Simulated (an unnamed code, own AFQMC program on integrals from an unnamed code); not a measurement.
# SnF4 (singlet): AFQMC on the coupled-cluster ladder at scale of all distances = 2.389, def2-SVP, part 2 of 2

unnamed code, Gaussian basis, and an in-house AFQMC program on its integrals; all values are calculated; def2-SVP, frozen cores. Earlier steps stand in the parts before.

## Step 8: B2PLYP (unrestricted)

in.yaml reads:

```yaml
crystal:
  periodic: [false, false, false]
  atoms:
    - {symbol: Sn, position_ang: [0.000000, 0.000000, 0.000000]}
    - {symbol: F, position_ang: [2.586389, 2.589198, 2.589344]}
    - {symbol: F, position_ang: [-2.597333, -2.580313, 2.587258]}
    - {symbol: F, position_ang: [-2.579272, 2.587411, -2.598214]}
    - {symbol: F, position_ang: [2.590216, -2.596296, -2.578388]}
basis:
  gaussian: {orbitals: def2-SVP}
magnetization: {spin_polarized: true, initial_magnetization: 0}
hamiltonian: {xc: {name: B2PLYP}}
correlation: {electrons: outside_noble_gas}
```

Command:

```bash
> dft run in.yaml --threads 1 --pin off --events-out ev --progress --plain --max-ram 5632MiB --backend cpu
```

Output (excerpt; [...] marks lines left out):

```text
Functional definition: B2PLYP
  name "B2PLYP"
  cite "Grimme, J. Chem. Phys. 124, 034108 (2006) doi:10.1063/1.2148954"
  cite "Becke, Phys. Rev. A 38, 3098 (1988) doi:10.1103/PhysRevA.38.3098"
  cite "Lee, Yang & Parr, Phys. Rev. B 37, 785 (1988) doi:10.1103/PhysRevB.37.785"
[...]
850 factors; integrals over basis functions are off by at most 1.1e-4 eV
[...]
mean field -16655.51874644 eV, -612.0790244156 hartree, gradient 1.4e-10 eV, S^2 2.913242; 20 other end points of the search recorded, 0 dependent functions left out
13 core orbitals not correlated, not the lowest: weight in the atoms' cores, before any rotation towards them, 1.000 or more for the frozen orbitals, at most 0.000 for the correlated occupied ones
reference -16655.51891069 eV, -612.0790304515 hartree; 16, 16 occupied and 53, 53 virtual orbitals, 850 factors
second order -18.98677183 eV of doubles, -0.00000000 eV of singles
Total energy: -16660.64533908 eV, -612.2674232202 hartree
```

It took 4.3 min on 1 thread of AMD EPYC 7R13 (Zen 3), shared host; peak memory 1.8 GiB.

From the report: ⟨S²⟩ of the determinant 2.913 (pure singlet: 0.00). The determinant is far from a pure spin state, so its energy mixes those of several spin states (harmless only where they are near-degenerate, as at dissociation).

## Step 9: UHF

in.yaml: that of step 8 with these lines changed.

```diff
@@ -11,3 +11,3 @@
 magnetization: {spin_polarized: true, initial_magnetization: 0}
-hamiltonian: {xc: {name: B2PLYP}}
-correlation: {electrons: outside_noble_gas}
+hamiltonian: {xc: hf}
+output: {orbitals: {seedname: orbitals}}
```

Command:

```bash
> dft run in.yaml --threads 1 --pin off --events-out ev --progress --plain --max-ram 16896MiB --backend cuda --devices 0, --max-vram 18GiB
```

Output (excerpt; [...] marks lines left out):

```text
Functional definition: HF
  name "HF"
  cite "Fock, Z. Phys. 61, 126 (1930) doi:10.1007/BF01340294"
  parent pbe
[...]
850 factors; integrals over basis functions are off by at most 1.1e-4 eV
[...]
mean field -16611.83929729 eV, -610.4738342663 hartree, gradient 2.3e-6 eV, S^2 3.012361; 12 other end points of the search recorded, 0 dependent functions left out
reference -16611.83929729 eV, -610.4738342663 hartree; 29, 29 occupied and 53, 53 virtual orbitals, 850 factors
Total energy: -16611.83929729 eV, -610.4738342663 hartree
```

Wall time 20 s (1 × NVIDIA H100 80GB HBM3 with 1 thread of AMD EPYC 7R13 (Zen 3), shared host); peak host memory 1.8 GiB.

From the report: ⟨S²⟩ of the determinant 3.012 (pure singlet: 0.00). The determinant is far from a pure spin state, so its energy mixes those of several spin states (harmless only where they are near-degenerate, as at dissociation).

## Step 10: CCSD(T) on UHF

in.yaml: that of step 9 with these lines changed.

```diff
@@ -11,3 +11,2 @@
 magnetization: {spin_polarized: true, initial_magnetization: 0}
-hamiltonian: {xc: hf}
-output: {orbitals: {seedname: orbitals}}
+correlation: {method: ccsd_t, electrons: outside_noble_gas, hamiltonian_folder: ham}
```

The command is unchanged.

Output (excerpt; [...] marks lines left out):

```text
Functional definition: HF
  name "HF"
  cite "Fock, Z. Phys. 61, 126 (1930) doi:10.1007/BF01340294"
  parent pbe
[...]
850 factors; integrals over basis functions are off by at most 1.1e-4 eV
[...]
mean field -16611.83929730 eV, -610.4738342668 hartree, gradient 6.8e-9 eV, S^2 3.012361; 36 other end points of the search recorded, 0 dependent functions left out
determinant -16611.83929730 eV, -610.4738342668 hartree, with singles and doubles -16629.48027077 eV, -611.1221280844 hartree
determinant -16611.83525617 eV, -610.4736857579 hartree, with singles and doubles -16629.47374360 eV, -611.1218882150 hartree
determinant -16611.81624756 eV, -610.4729872045 hartree, with singles and doubles -16629.45638957 eV, -611.1212504665 hartree
determinant -16611.47324777 eV, -610.4603821946 hartree, with singles and doubles -16629.13570624 eV, -611.1094655711 hartree
[...]
determinant -16611.43840163 eV, -610.4591016226 hartree, with singles and doubles -16629.12103353 eV, -611.1089263592 hartree
determinant -16611.42636515 eV, -610.4586592901 hartree, with singles and doubles -16629.11181333 eV, -611.1085875231 hartree
determinant -16611.42288722 eV, -610.4585314786 hartree, with singles and doubles -16629.10608819 eV, -611.1083771280 hartree
13 core orbitals not correlated, not the lowest: weight in the atoms' cores, before any rotation towards them, 1.000 or more for the frozen orbitals, at most 0.000 for the correlated occupied ones
reference -16611.83929730 eV, -610.4738342668 hartree; 16, 16 occupied and 53, 53 virtual orbitals, 850 factors
second order -16.01990084 eV of doubles, -0.00000000 eV of singles
cycle   1  -17.64393113 eV  change    1.6e-6 eV  update   6.8e-6
perturbative correction -0.11729482 eV, -0.0043105050 hartree
WARN: the results are in doubt because among natural orbitals the method converges to other amplitudes
Total energy: -16629.60052325 eV, -611.1265472812 hartree
In doubt: among natural orbitals the method converges to other amplitudes
```

It took 84 s on 1 × NVIDIA H100 80GB HBM3 with 1 thread of AMD EPYC 7R13 (Zen 3), shared host; peak host memory 1.8 GiB.

From the report: ⟨S²⟩ of the determinant 3.012 (pure singlet: 0.00); correlation -17.7612 eV; T1 0.015; largest double amplitude 0.09. The determinant is far from a pure spin state, so its energy mixes those of several spin states (harmless only where they are near-degenerate, as at dissociation). The program marks this result as in doubt; its last lines say why.

This run also writes the integrals to the folder ham.

## Step 11: Phaseless AFQMC, CISD trial on UHF

It reads the integrals that the CCSD(T) run on this determinant wrote.

Command:

```bash
> afqmc ham --method phaseless --trial cisd --walkers 3200 --populations 20 --least-time 60 --time-step 0.005 --steps-per-block 50 --equilibration-blocks 40 --max-blocks 4000 --target-error 0.00068 --factor-cut 1e-05 --start spin_pure --seed 1316 --release-times 0.21,0.42,0.63,0.9 --release-step 0.03 --release-every 5 --taylor-order 6
```

Output:

```text
orbitals 69  electrons 16 16  factors 392 of 850
reference energy -610.47383427 Eh
CCSD correlation -0.64840287 Eh in 43 cycles, weight of the determinant in the CISD state 0.8407
energy of the start -611.060081 Eh
 block  time / (1/Eh)  mean weight  energy / Eh
     1     0.250  1.0005  -611.092735
     2     0.500  0.9995  -611.112066
     3     0.750  1.0006  -611.120502
     4     1.000  0.9996  -611.123387
     5     1.250  1.0008  -611.125153
     6     1.500  1.0009  -611.128413
     7     1.750  1.0002  -611.128380
     8     2.000  1.0000  -611.125888
     9     2.250  1.0004  -611.124740
    10     2.500  1.0002  -611.126940
    11     2.750  1.0000  -611.130533
    13     3.250  0.9998  -611.129236
    15     3.750  1.0003  -611.131436
    17     4.250  0.9999  -611.129096
    19     4.750  1.0004  -611.127522
    21     5.250  1.0007  -611.128142
    23     5.750  0.9996  -611.125420
    25     6.250  1.0009  -611.125273
    27     6.750  1.0004  -611.129553
    29     7.250  1.0004  -611.126163
    31     7.750  0.9998  -611.125003
    33     8.250  0.9991  -611.127245
    35     8.750  0.9998  -611.127969
    37     9.250  1.0006  -611.124684
    39     9.750  0.9998  -611.123606
    41    10.250  0.9987  -611.124839
    43    10.750  0.9996  -611.125034
    45    11.250  0.9995  -611.127161
    47    11.750  1.0006  -611.125867
    49    12.250  0.9993  -611.120901
    51    12.750  0.9995  -611.119340
    53    13.250  1.0001  -611.120416
    55    13.750  1.0002  -611.122605
    57    14.250  1.0000  -611.122807
    59    14.750  1.0001  -611.123669
    61    15.250  1.0003  -611.125218
    63    15.750  1.0006  -611.126385
    65    16.250  1.0011  -611.123115
    67    16.750  0.9995  -611.128734
    69    17.250  0.9994  -611.119956
    71    17.750  1.0002  -611.122466
    73    18.250  1.0012  -611.123240
    75    18.750  1.0002  -611.123573
    77    19.250  0.9997  -611.120910
    79    19.750  1.0007  -611.126830
    81    20.250  1.0004  -611.124707
    83    20.750  0.9995  -611.118909
    85    21.250  0.9987  -611.117592
    87    21.750  1.0001  -611.117334
    89    22.250  0.9990  -611.121328
    91    22.750  0.9989  -611.122493
    93    23.250  1.0011  -611.123961
    95    23.750  0.9999  -611.121922
    97    24.250  0.9992  -611.121409
    99    24.750  0.9994  -611.116739
   101    25.250  1.0002  -611.121938
   103    25.750  1.0005  -611.118095
error from the spread of 20 populations
released: time / (1/Eh)  energy / Eh  error  mean overlap
  0.21  -611.125111  0.000835  0.9989
  0.42  -611.126387  0.000864  0.9882
  0.63  -611.126282  0.001291  0.9863
  0.90  -611.124615  0.004752  0.9733
energy -611.122369 +/- 0.000489 Eh
```

Hardware: 1 × NVIDIA H100 80GB HBM3 with 2 threads of AMD EPYC 7R13 (Zen 3), shared host.

Energy -16629.4868 ± 0.0133 eV. Caveats: constraint bias not in the error; other amplitudes.

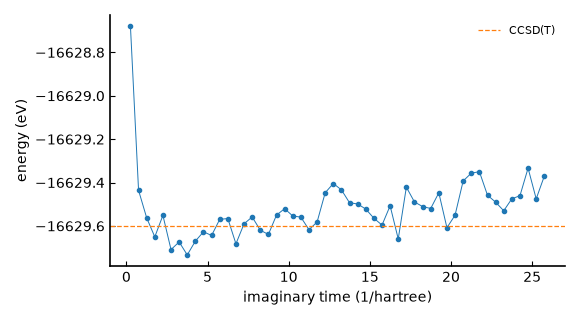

Block energies along the walk.

## Step 12: All levels side by side

On the UHF determinant, counted from CCSD(T) (a yardstick, not exact):

```tsv
level	energy (eV)	from CCSD(T) (meV)	statistical error (meV)
HF	-16611.8393	+17761.2	
MP2	-16627.8592	+1741.3	
CCSD	-16629.4832	+117.3	
CCSD(T)	-16629.6005	0.0	
Phaseless AFQMC, CISD trial, step 0.005, 3200 walkers	-16629.4868	+113.7	13.3
```

The functionals' totals stand on their own zeros and serve differences with other points: PBE -16666.659 eV; r2SCAN -16674.372 eV; PBE0 -16666.428 eV; B3LYP -16678.645 eV; B2PLYP -16660.645 eV.

## Step 13: Summary of results

This closing draws on all 2 parts.

| quantity | value |
| --- | --- |
| Phaseless AFQMC, CISD trial on UHF from CCSD(T) | +113.7 ± 13.3 meV |

**Reading.** On UHF the phaseless walk with the CISD trial lies +113.7 meV from CCSD(T), 9 times its error bar. Error bars are statistical and leave out the constraint, the time step and what remains of the start. Sn carries a core potential, and spin-orbit coupling is left out.
